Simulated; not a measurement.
# LiIn (Fd-3m): band structure

Aim: a band structure, for LiIn (Fd-3m), run from a script.

All numbers are computed with the Python package of the program. Level of theory: DFT LDA, plane waves, PAW.

### Step 1. Starting point

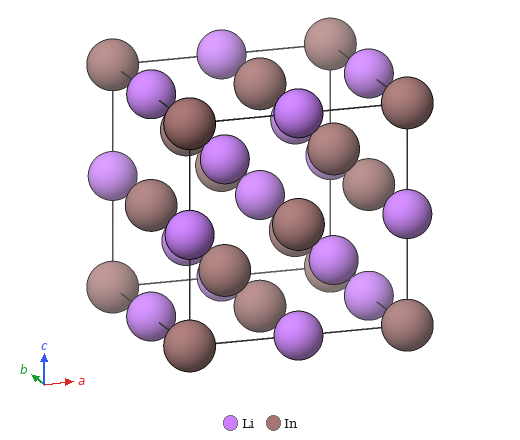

The starting structure, viewed slightly off an axis; lithium purple, indium brown. The cell is the conventional one. Atoms on cell faces are repeated.

No structure file is read: the coordinates are typed or built in the script.

### Step 2. The script

bands_liin.py

```python
"""Band structure of LiIn."""

from pathlib import Path
import sys
import warnings

import dft
import matplotlib.pyplot as plt
import numpy as np


def main() -> None:
    warnings.simplefilter("ignore", dft.DeckWarning)

    vectors = np.array([
        [0.0, 3.393, 3.393],
        [3.393, 0.0, 3.393],
        [3.393, 3.393, 0.0],
    ])
    system = (
        dft.Lattice.of(vectors)
        .atom("Li", (0.5, 0.5, 0.5))
        .atom("Li", (0.75, 0.75, 0.75))
        .atom("In", (0.0, 0.0, 0.0))
        .atom("In", (0.25, 0.25, 0.25))
    )

    # vertices of the path, as fractions of the reciprocal vectors
    path = [
        ("K", (0.375, 0.375, 0.75)),
        ("G", (0.0, 0.0, 0.0)),
        ("L", (0.5, 0.5, 0.5)),
        ("W", (0.5, 0.25, 0.75)),
        ("X", (0.5, 0.0, 0.5)),
    ]
    model = system.calculation()
    model = model.occupations(dft.OccupationsMethod.FERMI_DIRAC, width=0.15)
    model = model.functional("lda")
    model = model.scf(max_iterations=80, extra_bands=8)
    model = model.kpoints(4, 4, 4)
    model = model.band_structure([point for _, point in path], intervals=8)
    model = model.scf(extra_bands=8)
    model = model.density()
    model = model.potential_components()
    try:
        out = model.run(threads=1, pin="off")
    except dft.NonConvergedError as error:
        sys.exit(f"no convergence: {error}")
    except dft.RefusalError as error:
        sys.exit(f"input refused: {error}")
    summary = out.report

    n_atoms = len(summary["lattice"]["sites"])
    print("F =", round(summary["free_energy_ev"], 4), "eV for", n_atoms, "atoms")
    print("E(sigma -> 0) =", round(summary["energy_sigma0_ev"], 4), "eV, TS =", round(summary["entropy_ts_ev"], 5), "eV")
    print("closed by", summary["closed_by"], "after", summary["n_iterations"], "iterations")

    rho = out.density()
    total = sum(ch.density_e_per_ang3 for ch in rho.channels[:2]) if len(rho.channels) < 3 else rho.channels[0].density_e_per_ang3
    print("grid", rho.dims, "electrons", round(float(total.mean() * rho.cell_volume_ang3), 4))
    profile = total.mean(axis=(1, 2))
    print("planar average along grid axis 0 (e/A^3):")
    print(np.array2string(profile[:: max(len(profile) // 16, 1)], precision=4))

    folder = Path(out.write_results("parts"))
    text = (folder / "v_comp_z.tsv").read_text().splitlines()
    rows = np.array([line.split() for line in text if not line.startswith("#")], dtype=float)
    print(text[0])
    print(np.array2string(rows[:: max(len(rows) // 12, 1)], precision=3, suppress_small=True))

    bands = out.band_structure()
    fermi = bands.fermi_energy_ev
    print(f"zero of the bands: {fermi:.3f} eV, the Fermi level found on the SCF mesh")
    reciprocal = 2 * np.pi * np.linalg.inv(out.lattice.cell_ang).T
    steps = np.linalg.norm(np.diff(bands.kpoints_frac @ reciprocal, axis=0), axis=1)
    distance = np.concatenate([[0], np.cumsum(steps)])
    fig, ax = plt.subplots(figsize=(5, 4))
    for channel, colour in zip(bands.channels, ("C0", "C3")):
        ax.plot(distance, channel.eigenvalues_ev - fermi, colour, lw=1)
    ax.set_xticks(distance[::8], [label for label, _ in path])
    ax.set(ylim=(-4, 4), ylabel="E - E_F (eV)", xlim=(0, distance[-1]))
    ax.grid(axis="x")
    fig.savefig("bands.png", dpi=100)
    first = bands.channels[0].eigenvalues_ev - fermi
    near = np.argsort(np.abs(first.mean(axis=0)))[:4]
    for band in sorted(near):
        print(f"band {band + 1}: {first[:, band].min():.3f} to {first[:, band].max():.3f} eV")


if __name__ == "__main__":
    main()
```

### Step 3. Launch

On the command line:

```console
$ python bands_liin.py
```

The program printed:

```text
F = -11318.7569 eV for 4 atoms
E(sigma -> 0) = -11318.7021 eV, TS = 0.10965 eV
closed by deck_thresholds after 6 iterations
grid (36, 36, 36) electrons 32.0
planar average along grid axis 0 (e/A^3):
[0.6799 0.6447 0.5769 0.604  0.6772 0.6422 0.474  0.3098 0.2725 0.2774
 0.1982 0.1158 0.1476 0.2476 0.2814 0.2751 0.3805 0.5683]
# z_ang	v_loc[eV]	v_h[eV]	v_xc[eV]
[[  0.    -11.6    13.358 -11.01 ]
 [  0.4   -16.808  17.279 -11.484]
 [  0.8   -16.808  17.279 -11.484]
 [  1.2   -11.6    13.358 -11.01 ]
 [  1.599  -1.935   4.763 -10.166]
 [  1.999   9.126  -5.086  -9.082]
 [  2.399  18.26  -12.755  -8.164]
 [  2.799  23.999 -17.559  -7.577]
 [  3.199  23.999 -17.559  -7.577]
 [  3.599  18.26  -12.755  -8.164]
 [  3.999   9.126  -5.086  -9.082]
 [  4.399  -1.935   4.763 -10.166]]
zero of the bands: 8.076 eV, the Fermi level found on the SCF mesh
band 15: -3.514 to 0.845 eV
band 16: -3.166 to 0.845 eV
band 17: 0.099 to 2.077 eV
band 18: 0.140 to 3.399 eV
```

It took 2.9 s on 1 thread of Arm Neoverse V2, shared host; peak memory 0.4 GiB.

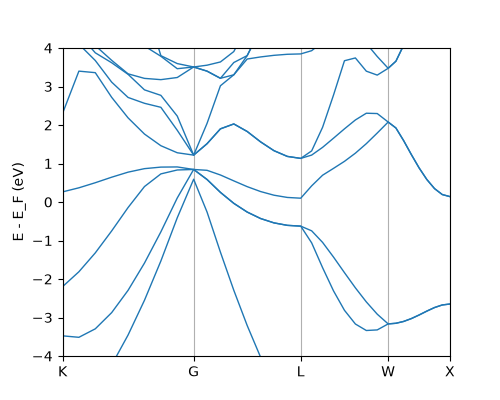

The script's own figure, bands.png.

Lines on the test bed's own set-up are left out of the output.

### Step 4. What the engine kept of the run

The report of the run holds:

```csv
item,value
SCF cycles in all,6
k-points solved,8
plane waves,1471
bands,24
valence electrons,32
free energy (eV),-11318.75693
Fermi level (eV),8.076
"lowest empty less highest filled level on the mesh, by band count (eV)",-0.747
```

### Step 5. Band structure

The run's results hold a band table, bands.tsv.

bands.tsv at the labelled points (eV, zero at the Fermi level; the bands nearest the Fermi level):

| point | band 13 | band 14 | band 15 | band 16 | band 17 | band 18 | band 19 | band 20 |
| --- | --- | --- | --- | --- | --- | --- | --- | --- |
| K | -6.60 | -5.80 | -3.48 | -2.20 | 0.26 | 2.30 | 4.92 | 5.15 |
| Γ | -9.17 | 0.59 | 0.85 | 0.85 | 0.85 | 1.22 | 1.22 | 1.22 |
| L | -7.61 | -5.46 | -0.63 | -0.63 | 0.10 | 1.13 | 1.13 | 3.85 |
| W | -6.16 | -6.16 | -3.17 | -3.17 | 2.08 | 2.08 | 3.47 | 3.47 |
| X | -6.24 | -6.24 | -2.65 | -2.65 | 0.14 | 0.14 | 6.77 | 6.77 |

### Step 6. The same input on the command line

Run from a file, the same calculation prints its log.

input.yaml

```yaml
crystal:
  lattice:
    - [0.0, 3.393, 3.393]
    - [3.393, 0.0, 3.393]
    - [3.393, 3.393, 0.0]
  atoms:
    - { symbol: Li, position: [0.5, 0.5, 0.5] }
    - { symbol: Li, position: [0.75, 0.75, 0.75] }
    - { symbol: In, position: [0.0, 0.0, 0.0] }
    - { symbol: In, position: [0.25, 0.25, 0.25] }
kpoints:
  mp_grid: { grid: [4, 4, 4] }
  band_path:
    path:
      - [0.375, 0.375, 0.75]
      - [0.0, 0.0, 0.0]
      - [0.5, 0.5, 0.5]
      - [0.5, 0.25, 0.75]
      - [0.5, 0.0, 0.5]
    npoints: 8
hamiltonian:
  xc: lda
scf:
  max_iter: 80
  n_extra_bands: 8
  occupations: { method: fermi_dirac, width: 0.15 }
output:
  write_density: true
  write_potential_components: true
```

On the command line:

```console
$ dft run input.yaml --threads 1 --pin off --max-ram 3072MiB --backend cpu --events-out ev --progress --plain --runs-dir out
```

The program printed, cut to the lines that bear on the results:

```text
Warning: RAYON_NUM_THREADS=1 ignored (pool sized by the plan → 1); use --threads N
scf.n_extra_bands = 8 over 16 filled bands (N_el = 32.0): the run solves 24 bands
[...]
Pseudopotentials: kind: paw
Pseudopotential: Li, paw, valence charge 3, recommended cutoff 420 eV (normal), Li.paw
Pseudopotential: In, paw, valence charge 13, recommended cutoff 420 eV (normal), In.paw
Functional definition: SPW92
[...]
Crystal: 4 atoms, lattice volume = 78.123 Å³
Basis set: ecut = 420 eV, 1471 PW (Γ)
Bands: 24, of which v1, the nominal top of the filled ones, is band 16 counted from 1 (15 counted from 0)
Symmetry: 48 space group operations
Space group: Fd-3m (ITA 227), of the structure as read, at distance tolerance 4.3e-5 Å
k-points: 8 of 64
[...]
SCF iter   1: F=—  HF=-11318.771957 eV  |F-HF|=—  |Δ(HF+E_count)|=         —  Δρ=7.49e-3  dr2=2.05e-2  ethr=1.77e-3  ⟨swp⟩=6.8  Hψ=950  notcnv=0  defer=2
[...]
SCF iter   6: F=-11318.756930 eV  HF=-11318.756930 eV  |F-HF|=1.18e-10  |Δ(HF+E_count)|=   1.60e-8  Δρ=1.77e-6  dr2=1.42e-9  ethr=3.13e-10  ⟨swp⟩=4.1  Hψ=657  notcnv=0
[...]
NSCF: frozen V_eff on 33 k-points
SCF converged after 6 iterations
Free energy (F): -11318.756930 eV
[...]
E sigma→0 (E₀):  -11318.702104 eV
Entropy (-TS):   -0.109653 eV (-27.413 meV/atom)
Fermi energy:    8.076482 eV
[...]
--- Band table (eV; the first three rows and the last of 8) ---
  k-point 0: bands = ["-38.3672", "-38.3462", "-6.9581", "-6.9581", "-6.9581", "-6.9072", "-6.9072", "-6.5420", "-6.5420", "-6.5420", "-6.4774", "-6.4774", "-1.0894", "8.6678", "8.9217", "8.9217", "8.9217", "9.2944", "9.2944", "9.2944", "11.5834", "11.5834", "11.5834", "12.0761"]
[...]
```

Run time: 1.9 s. Hardware: 1 thread of Arm Neoverse V2, shared host; peak memory 0.28 GiB.

Script and command line differ by 0.000 meV in the energy.

### Step 7. What came out

| quantity | value |
| --- | --- |
| free energy | -11318.7569 eV (-2829.6892 eV/atom) |
| bands on the path | cross the Fermi level |

In words: Bands cross the Fermi level along the path, so it is a metal at this level. Notes:
- The computed bands are complete only to about 4.0 eV above the Fermi level.
- For a metal this k-point mesh is coarse: on a finer one energies can move by several to tens of meV an atom and pressures by half a GPa or more, differences at one mesh by less.
- Grid values close to the nuclei reflect the PAW or pseudopotential construction, not the all-electron fields.
- Levels are Kohn-Sham eigenvalues on this mesh, without spin-orbit coupling.
